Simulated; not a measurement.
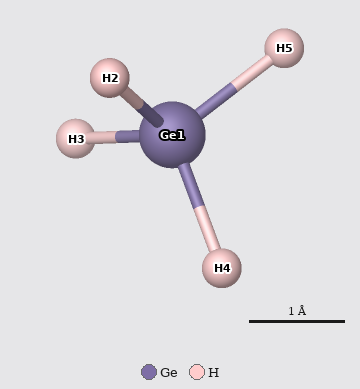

Figure 1. The starting structure (ball-and-stick view, seen at a tilt; atoms are numbered from 1 in the order of the input). Sticks mark near contacts. Bond lengths as drawn: Ge–H 1.53 to 1.54 Å.

# GeH$_{4}$: geometry relaxation

GeH$_{4}$, computed with RKS PBE0-D4/def2-TZVP.

Figures and captions count atoms from 1; the log counts them from 0 in places.

**What the program printed**
```
Functional definition: PBE0
  name "PBE0"
  cite "Adamo & Barone, J. Chem. Phys. 110, 6158 (1999) doi:10.1063/1.478522"
  cite "Perdew, Burke & Ernzerhof, Phys. Rev. Lett. 77, 3865 (1996) doi:10.1103/PhysRevLett.77.3865"
  parent pbe
  parameter a = 0.25
  parameter kappa = 0.804
  parameter beta = 0.06672455060314922
  exchange = (1 - a)*pbe_x(kappa = kappa, mu = beta*pi^2/3) + a*exact_x
  correlation = pbe_c(beta = beta)
577 factors; their error is unknown
mean field evaluation 1: about -56575.1707 eV, gradient 1.6e1 eV
mean field evaluation 2: about -56575.3072 eV, gradient 1.4e1 eV
mean field evaluation 4: about -56575.4180 eV, gradient 3.0e-1 eV
mean field evaluation 8: about -56575.6897 eV, gradient 6.2e-4 eV
mean field -56575.68973430 eV, -2079.1182493558 hartree, gradient 1.4e-5 eV, S^2 0.000000; 0 other end points of the search recorded, 0 dependent functions left out
the calculation of the forces begins
reference -56575.68975905 eV, -2079.1182502654 hartree; 18, 18 occupied and 54, 54 virtual orbitals, 577 factors
relax step   1: F+E_penalty+E_count = -56575.72499024 eV  Δ(F+E_penalty+E_count) = +0.000e0 eV  max|allowed force component| = 3.174e-1 eV/Å  Δτ_max = 0.0000 Å  (20 SCF iters, accepted)
these checks for a lower state are left out or cut short: starts, cluster_reference, orbital_swaps, neighbouring_geometries, increment
577 factors; their error is unknown
mean field evaluation 16: about -56575.6931 eV, gradient 2.0e-5 eV
mean field -56575.69312826 eV, -2079.1183740816 hartree, gradient 4.1e-5 eV, S^2 0.000000; 0 other end points of the search recorded, 0 dependent functions left out
the calculation of the forces begins
reference -56575.69315307 eV, -2079.1183749933 hartree; 18, 18 occupied and 54, 54 virtual orbitals, 577 factors
relax step   2: F+E_penalty+E_count = -56575.72838349 eV  Δ(F+E_penalty+E_count) = -3.393e-3 eV  max|allowed force component| = 5.018e-2 eV/Å  Δτ_max = 0.0238 Å  (22 SCF iters, accepted)
these checks for a lower state are left out or cut short: starts, cluster_reference, orbital_swaps, neighbouring_geometries, increment
577 factors; their error is unknown
mean field -56575.69352724 eV, -2079.1183887437 hartree, gradient 4.1e-5 eV, S^2 0.000000; 0 other end points of the search recorded, 0 dependent functions left out
the calculation of the forces begins
reference -56575.69355204 eV, -2079.1183896550 hartree; 18, 18 occupied and 54, 54 virtual orbitals, 577 factors
relax step   3: F+E_penalty+E_count = -56575.72878267 eV  Δ(F+E_penalty+E_count) = -3.992e-4 eV  max|allowed force component| = 3.032e-3 eV/Å  Δτ_max = 0.0076 Å  (22 SCF iters, accepted)
577 factors; their error is unknown
mean field evaluation 32: about -56575.6935 eV, gradient 6.2e-4 eV
```

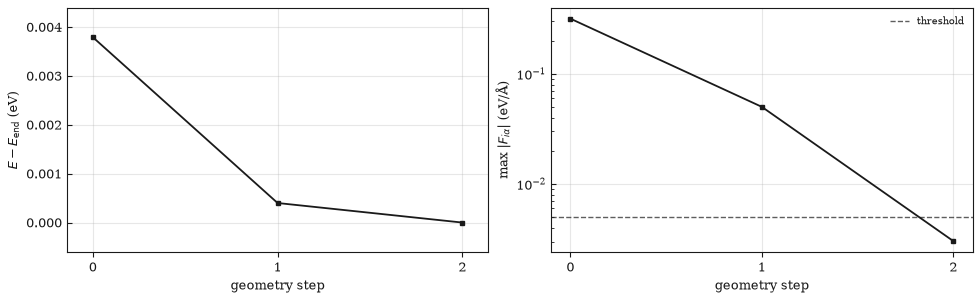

Figure 2. Progress of the relaxation, step by step (the first geometry is step 0 here and step 1 in the log).

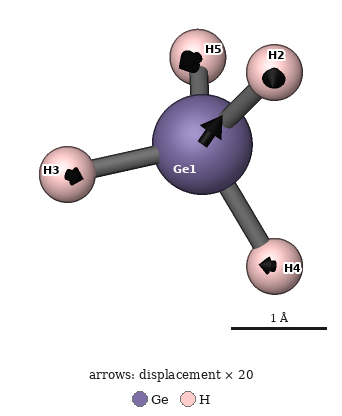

Figure 3. The starting structure with the displacements as black arrows, magnified 20 times (ball-and-stick view, seen at a tilt). The two geometries are laid on each other by the best rigid fit. Over 2 geometry steps the energy falls by 0.004 eV. Largest force component: 0.32 eV/Å at the start, 0.003 eV/Å at the end. The largest move after the best rigid fit is that of Ge1, 0.019 Å. By element the largest moves are Ge 0.019 Å, H 0.016 Å. Among the contacts that change: Ge1–H2 1.542 → 1.534 Å, Ge1–H3 1.530 → 1.534 Å. Among the angles that change: H2–Ge1–H5 107.3° → 109.5°. (Atoms are counted from 1 in the order of the input.)

```
mean field -56575.69352724 eV, -2079.1183887437 hartree, gradient 4.1e-5 eV, S^2 0.000000; 1 other end points of the search recorded, 0 dependent functions left out
the calculation of the forces begins
reference -56575.69355204 eV, -2079.1183896550 hartree; 18, 18 occupied and 54, 54 virtual orbitals, 577 factors
Total energy: -56575.72880746 eV, -2079.1196852679 hartree
Atom 0 at    -0.114600     0.131709    -1.464481 Å, force    -0.000082    -0.000302     0.000058 eV/Å
Atom 1 at     0.158627     1.236626    -0.435759 Å, force     0.000525     0.002258     0.001241 eV/Å
Atom 2 at    -1.448898    -0.551723    -1.138567 Å, force    -0.003032    -0.001469     0.000749 eV/Å
Atom 3 at     1.015965    -0.904162    -1.414762 Å, force     0.002498    -0.002075     0.000055 eV/Å
Atom 4 at    -0.184221     0.745665    -2.868752 Å, force     0.000091     0.001587    -0.002103 eV/Å
Dipole moment:     0.000022     0.000075    -0.000015 e Å
```

**Trajectory as extended XYZ (Å, eV, eV/Å), 3 frames, from step=1 to step=3**
```
5
Properties=species:S:1:pos:R:3:forces:R:3 step=1 energy=-56575.72499
Ge   -0.1203    0.1138   -1.4629    0.1069   0.3174   0.0152
H     0.1597    1.2425   -0.4497   -0.0326  -0.1272  -0.0228
H    -1.4585   -0.5515   -1.1362   -0.0345  -0.0591   0.0091
H     1.0247   -0.9028   -1.4162   -0.0135  -0.0567   0.0087
H    -0.1787    0.7562   -2.8574   -0.0264  -0.0743  -0.0102
5
Properties=species:S:1:pos:R:3:forces:R:3 step=2 energy=-56575.72838
Ge   -0.1136    0.1352   -1.4654    0.0077   0.0160   0.0069
H     0.1588    1.2359   -0.4282   -0.0049  -0.0166  -0.0502
H    -1.4451   -0.5508   -1.1396   -0.0322  -0.0076   0.0071
H     1.0132   -0.9039   -1.4145    0.0195  -0.0021  -0.0023
H    -0.1864    0.7417   -2.8746    0.0099   0.0104   0.0385
5
Properties=species:S:1:pos:R:3:forces:R:3 step=3 energy=-56575.72878
Ge   -0.1146    0.1317   -1.4645   -0.0001  -0.0003   0.0001
H     0.1586    1.2366   -0.4358    0.0005   0.0023   0.0012
H    -1.4489   -0.5517   -1.1386   -0.0030  -0.0015   0.0007
H     1.0160   -0.9042   -1.4148    0.0025  -0.0021   0.0001
H    -0.1842    0.7457   -2.8688    0.0001   0.0016  -0.0021
```

The run was set up as follows.

**The input**
```yaml
crystal:
  periodic: [false, false, false]
  atoms:
    - {symbol: Ge, position_ang: [-0.120328, 0.113775, -1.462859]}
    - {symbol: H, position_ang: [0.159673, 1.242479, -0.449726]}
    - {symbol: H, position_ang: [-1.458517, -0.551479, -1.136193]}
    - {symbol: H, position_ang: [1.024737, -0.902846, -1.416182]}
    - {symbol: H, position_ang: [-0.178692, 0.756187, -2.857360]}
basis:
  gaussian: {orbitals: def2-TZVP}
hamiltonian: {xc: pbe0, dispersion: d4}
relax: {f_tol: 0.005, max_steps: 200}
```

Command:
```bash
dft run in.yaml --threads 4 --pin off --events-out ev --progress --plain --max-ram 9574MiB
```

**Key numbers**

| quantity | value |
| --- | --- |
| outcome | converged |
| total energy | −56575.7288 eV |
| mean-field energy | −56575.6936 eV |
| dispersion energy | −0.0353 eV |
| SCF solution under orbital rotations | stable |
| largest force (length of the vector) at the end | 0.003 eV/Å |
| dipole moment | 0.00 D |
| hardware | 4 threads of Intel Xeon, 15 GiB of memory available, shared host |
| wall time | 1.1 s (CPU time 3.4 s) |
| peak memory | 0.47 GiB |
